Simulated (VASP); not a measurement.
# Bands of CdTe along high-symmetry lines by LDA, PBE and r²SCAN

CdTe in the cubic space group F4̄3m; a = 6.480 Å. The same cell and path were run with LDA, PBE and r²SCAN in VASP. Each set has its zero at its own valence-band top.

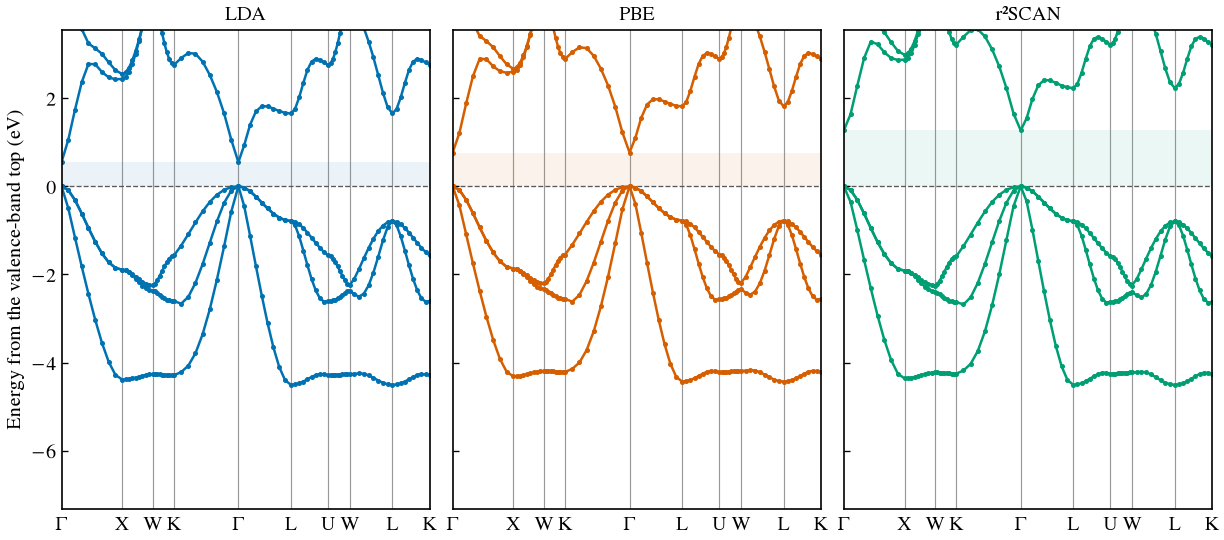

| functional | gap on the path (eV) | smallest vertical gap (eV) | valence top | conduction bottom |
| --- | --- | --- | --- | --- |
| LDA | 0.55 | 0.55 | Γ | Γ |
| PBE | 0.77 | 0.77 | Γ | Γ |
| r²SCAN | 1.27 | 1.27 | Γ | Γ |

r²SCAN gives the widest gap on this path, 1.27 eV, and LDA the narrowest, 0.55 eV: 0.72 eV apart. Both band edges stay at the same points. Spin–orbit coupling is left out; with Te in the crystal it would split and shift some of these bands, gaps included.

Unless a measurement is named, the values are calculated.

Run times and hardware (VASP, SCF and bands, CdTe, 2 atoms, k-mesh 6×6×6, cutoff 350 eV), all on 4 MPI ranks of Intel Xeon Platinum 8259CL at 2.50GHz (Skylake/Cascade Lake), shared host:

| level | wall time |
| --- | --- |
| LDA | 11 s |
| PBE | 12 s |
| r2SCAN | 45 s |
